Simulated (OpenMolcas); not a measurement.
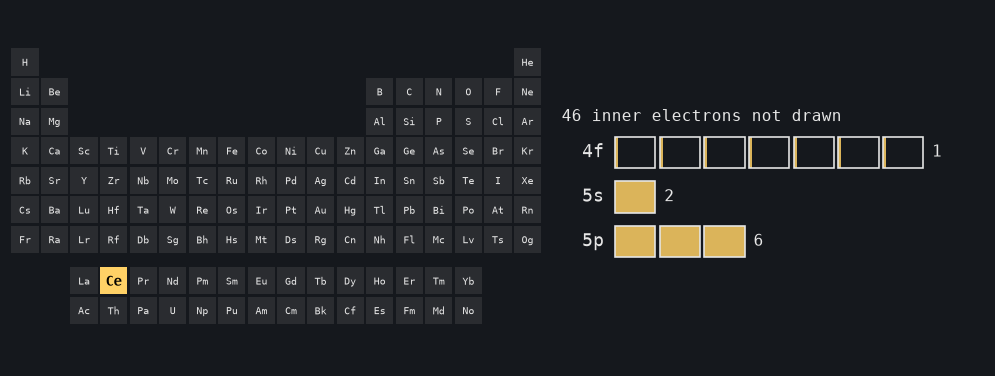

*Left, the place of cerium in the periodic table; right, the outer shells of the leading configuration of the lowest level: a box for each of the 2l + 1 orbitals, shaded by the share of the shell that is filled, with the electron count at the right.*

# Multiconfigurational calculation for Ce³⁺

System: Ce³⁺, among 6 point charges of −2 e at 2.74 Å, octahedron (Oh), whose field is part of the energies.
Method: state-averaged CASSCF, active space 1 electron in the shell 4f, basis ANO-RCC-VDZP, DKH2 scalar Hamiltonian, spin-orbit coupling by RASSI with atomic mean-field integrals (OpenMolcas).

### Input
```
&GATEWAY
Coord
1

Ce 0.0 0.0 0.0
Basis=ANO-RCC-VDZP
Group=XYZ
NoMove
AngMom=0.0 0.0 0.0
AMFI
XField
3 Angstrom 0
2.740000 0.000000 0.000000 -2.000000
0.000000 2.740000 0.000000 -2.000000
0.000000 0.000000 2.740000 -2.000000
&SEWARD
&RASSCF
FileOrb=start.orb
Symmetry=2
Spin=2
nActEl=1 0 0
Inactive=15 12
Ras2=0 7
CIRoot=7 7 1
SDav=7
CIMx=300
Iter=120 100
PrWF=0.3
OrbListing=Nothing
MaxOrb=0
>>> COPY $Project.JobIph JOB001
&RASSI
NrOfJobIphs=1 7
1 2 3 4 5 6 7
IphNames
JOB001
EJob
SpinOrbit
DIPRint=1.0
SOCoupling=1000.0
Subsets=2
Property=9
'ANGMOM' 1 'ANGMOM' 2 'ANGMOM' 3 'MLTPL  1' 1 'MLTPL  1' 2 'MLTPL  1' 3
'AMFI' 1 'AMFI' 2 'AMFI' 3
SOProperty=3
'ANGMOM' 1 'ANGMOM' 2 'ANGMOM' 3
```

The file start.orb holds starting orbitals from an earlier step. A driver script formed the levels outside the program, from RASSI's spin-orbit matrix and the active-space energies, averaged over the components of each term or state.

Hardware: 1 thread of Intel Xeon (Sapphire Rapids), 10 GiB of memory available, shared host.

Command:
```bash
OMP_NUM_THREADS=1 MOLCAS_MEM=2252 MOLCAS_PROJECT=a pymolcas a.inp > a.log  # once for each step of the input, in one work folder
```

### Log (extracts)
```
--- SEWARD ---
Basis set label: CE.ANO-RCC...7S6P4D2F1G.

      Electronic valence basis set:
      ------------------
      Associated Effective Charge  58.000000 au
      Associated Actual Charge     58.000000 au
      Nuclear Model: Point charge

      Shell  nPrim  nBasis  Cartesian Spherical Contaminant
         s      25       7        X
         p      22       6        X
         d      15       4                 X
         f      11       2                 X
         g       4       1                 X
                  Relativistic Douglas-Kroll-Hess integrals:
                    - DKH order of Hamiltonian: 2
                    - DKH order of Properties : 0
                  Atomic mean-field integrals
--- RASSCF ---
Wave function specifications:
      -----------------------------

      Number of closed shell electrons          54
      Number of electrons in active shells       1
      Max number of holes in RAS1 space          0
      Max nr of electrons in RAS3 space          0
      Number of inactive orbitals               27
      Number of active orbitals                  7
      Number of secondary orbitals              34
      Spin quantum number                      0.5
      State symmetry                             2
Orbital specifications:
      -----------------------

      Symmetry species                           1   2
                                                ag  au
      Frozen orbitals                            0   0
      Inactive orbitals                         15  12
      Active orbitals                            0   7
      RAS1 orbitals                              0   0
      RAS2 orbitals                              0   7
      RAS3 orbitals                              0   0
      Secondary orbitals                        21  13
      Deleted orbitals                           0   0
      Number of basis functions                 36  32
      Number of CSFs                             7
      Number of root(s) required                 7
      Iter CI   SX   CI       RASSCF       Energy    max ROT     max BLB   max BLB  Level Ln srch  Step   QN
          iter iter root      energy       change     param      element    value   shift minimum  type update
 Nr of preliminary CI iterations:   1
      Total energies have been shifted. Add                -8000.00 au
        1   1    7    0  -858.98066472    0.00E+00  -6.54E-02   11  24 2 -9.37E-02*  0.48   0.00    SX    NO
        2   1    7    0  -859.00146580   -2.08E-02*  6.28E-03   10  23 1  2.60E-02*  0.58   0.00    SX    NO
        3   1    7    0  -859.00264918   -1.18E-03*  2.59E-03   12  22 2  9.77E-03*  0.57   0.00    SX    NO
        4   1    6    0  -859.00278654   -1.37E-04*  1.01E-03   12  22 2  3.74E-03*  0.58   0.00    SX    NO
        5   1    5    0  -859.00280963   -2.31E-05*  7.73E-04   12  22 2  1.59E-03*  0.58   1.77    LS   YES
        6   1    6    0  -859.00281498   -5.35E-06*  1.49E-04   14  27 1 -5.35E-04*  0.58   1.00    QN   YES
        7   1    5    0  -859.00281555   -5.71E-07* -1.44E-04   12  16 2  2.68E-04*  0.58   1.51    QN   YES
        8   1    4    0  -859.00281572   -1.65E-07*  2.80E-05   13  26 1  5.90E-05   0.58   1.13    QN   YES
        9   1    4    0  -859.00281573   -9.62E-09  -7.52E-06   10  23 1  1.95E-05   0.58   1.36    QN   YES
      Convergence after  9 iterations
       10   1    4    0  -859.00281573   -1.33E-09  -7.52E-06   12  29 2  4.74E-06   0.58   1.36    QN   YES
      Natural orbitals and occupation numbers for root  1
      sym 2:  -0.000000   1.000000   0.000000  -0.000000   0.000000   0.000000  -0.000000
      Natural orbitals and occupation numbers for root  2
      sym 2:   0.000000   0.000000   0.000000   0.000000   1.000000   0.000000   0.000000
      Natural orbitals and occupation numbers for root  3
      sym 2:  -0.000000  -0.000000   0.000000  -0.000000  -0.000000   1.000000   0.000000
::    RASSCF root number  1 Total energy:  -8859.00536395
::    RASSCF root number  2 Total energy:  -8859.00339738
::    RASSCF root number  3 Total energy:  -8859.00339738
::    RASSCF root number  4 Total energy:  -8859.00339738
::    RASSCF root number  5 Total energy:  -8859.00138466
::    RASSCF root number  6 Total energy:  -8859.00138466
::    RASSCF root number  7 Total energy:  -8859.00138466
--- RASSI ---
SPIN-FREE ENERGIES:
  (Shifted by EMIN (a.u.) =      -8859.0053639514)

 SF State       Relative EMIN(au)   Rel lowest level(eV)    D:o, cm**(-1)      L_eff

     1             0.0000000000        0.0000000000              0.0000         3.0
     2             0.0019665687        0.0535130618            431.6120         3.0
     3             0.0019665687        0.0535130618            431.6120         3.0
     4             0.0019665687        0.0535130618            431.6120         3.0
     5             0.0039792870        0.1082819166            873.3526         3.0
     6             0.0039792870        0.1082819166            873.3526         3.0
     7             0.0039792870        0.1082819166            873.3526         3.0
     Dipole printing threshold changed to   1.00000000E+00
Eigenvalues of complex Hamiltonian:
   -----------------------------------
  (Shifted by EMIN (a.u.) =      -8859.0053639514)

 SO State       Relative EMIN(au)   Rel lowest level(eV)    D:o, cm**(-1)     J-value

     1            -0.0052479640        0.0000000000              0.0000         2.0
     2            -0.0052479640        0.0000000000              0.0000         2.0
     3            -0.0031542954        0.0569716229            459.5071         2.4
     4            -0.0031542954        0.0569716229            459.5071         2.4
     5            -0.0031542955        0.0569716206            459.5071         1.4
     6            -0.0031542955        0.0569716206            459.5071         1.4
     7             0.0056390574        0.2962509431           2389.4250         2.8
     8             0.0056390574        0.2962509431           2389.4250         2.8
     9             0.0075139301        0.3472688285           2800.9120         2.5
    10             0.0075139301        0.3472688285           2800.9120         2.5
    11             0.0075139302        0.3472688307           2800.9120         3.0
    12             0.0075139302        0.3472688307           2800.9120         3.0
    13             0.0087272047        0.3802837117           3067.1950         2.8
    14             0.0087272047        0.3802837117           3067.1950         2.8
Weights of the five most important spin-orbit-free states for each spin-orbit state.

 SO State  Total energy (au)           Spin-free states, spin, and weights
 -------------------------------------------------------------------------------------------------------
    1        -0.005248       1 0.5  0.5180    2 0.5  0.1607    4 0.5  0.1607    3 0.5  0.1607    6 0.5  0.0000
    2        -0.005248       1 0.5  0.5180    2 0.5  0.1607    4 0.5  0.1607    3 0.5  0.1607    6 0.5  0.0000
    3        -0.003154       7 0.5  0.3623    2 0.5  0.1961    6 0.5  0.1391    4 0.5  0.1296    3 0.5  0.1204
    4        -0.003154       7 0.5  0.3622    2 0.5  0.1963    6 0.5  0.1394    4 0.5  0.1296    3 0.5  0.1202
    5        -0.003154       5 0.5  0.3168    6 0.5  0.2301    3 0.5  0.1771    4 0.5  0.1678    2 0.5  0.1013
    6        -0.003154       5 0.5  0.3170    6 0.5  0.2299    3 0.5  0.1772    4 0.5  0.1678    2 0.5  0.1011
    7         0.005639       1 0.5  0.4820    3 0.5  0.1727    4 0.5  0.1727    2 0.5  0.1727    6 0.5  0.0000
    8         0.005639       1 0.5  0.4820    3 0.5  0.1727    4 0.5  0.1727    2 0.5  0.1727    6 0.5  0.0000
    9         0.007514       7 0.5  0.2919    2 0.5  0.2435    4 0.5  0.1608    3 0.5  0.1496    6 0.5  0.1120
   10         0.007514       7 0.5  0.2919    2 0.5  0.2433    4 0.5  0.1610    3 0.5  0.1496    6 0.5  0.1118
   11         0.007514       5 0.5  0.2550    3 0.5  0.2196    4 0.5  0.2083    6 0.5  0.1856    2 0.5  0.1259
   12         0.007514       5 0.5  0.2552    3 0.5  0.2197    4 0.5  0.2084    6 0.5  0.1854    2 0.5  0.1258
```

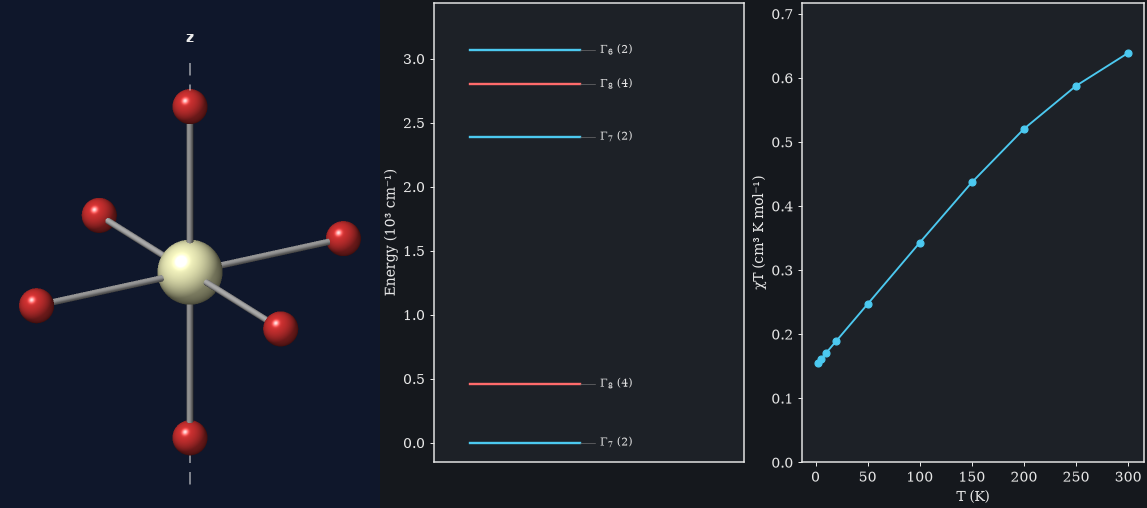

*Ce³⁺ (4f) among 6 point charges of −2 e at 2.74 Å, arranged as: octahedron (Oh), with its levels and susceptibility. Labels give the representation in O, Td, D4 or D3 as the site allows (double group for half-integer spin) where it could be assigned and, in brackets, the degeneracy; spin-free states, where drawn, share the zero of the spin-orbit levels. Powder susceptibility by Van Vleck's formula.*

The ground level is Γ₇, a Kramers doublet, 100 % from states of spin multiplicity 2, effective J = 2.51, with |mJ| = 3/2 the largest share (83 %). Its principal g values are 1.27, 1.27 and 1.27, isotropic. The next level lies at 460 cm⁻¹ (Γ₈). The lowest J multiplet spreads over 460 cm⁻¹. χT is 0.155 cm³ K mol⁻¹ at 2 K and 0.639 at 300 K, an effective moment of 2.26 μB.

### Key numbers

```tsv
quantity	value
outcome	converged
energy of the lowest spin-free term	−8859.00536 hartree
energy of the lowest spin-orbit level	−8859.01061 hartree
largest spread among components of a term	0.0 cm⁻¹
wall time	2 s
```

### Remarks

Limits: point charges have no covalency.
